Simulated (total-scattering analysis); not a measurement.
# Glassy 50GeO₂–50Li₂O (mol %): neutron diffraction with two isotopes of Ge

Glassy 50GeO₂–50Li₂O (mol %) at 300 K, in a periodic box of 600 atoms; classical molecular dynamics, Morse and Coulomb pair potential with partial charges (Pedone, Malavasi, Menziani, Cormack and Segre, J. Phys. Chem. B 110, 11780 (2006)). The density is 3.05 g/cm³. All curves are averages over 8.4 ps. How it was made: 600 atoms placed at random at 3.15 g/cm³, melted at 4000 K for 8 ps, cooled at 100 K/ps. So fast a quench leaves no time for crystals. F(Q) was worked out twice from the same atoms, with all Ge as ⁷⁰Ge and as ⁷³Ge.

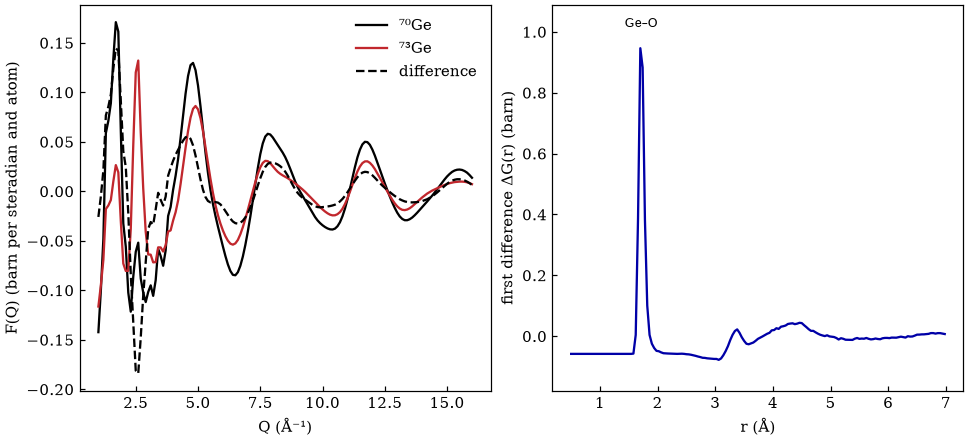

⁷⁰Ge scatters neutrons with a length of 10.00 fm, ⁷³Ge with 5.02 fm. All other atoms scatter as before, so in the difference of the two F(Q) every pair without Ge cancels. The right panel shows the same difference by distance, taken straight from the pair functions: a peak at 1.72 Å for Ge–O.

Unless a measurement is named, the values are calculated.

The run (LAMMPS, dynamics of 30105 steps in all, Li2GeO3, 600 atoms) took 92 s on 1 thread of Arm Neoverse V1, shared host.
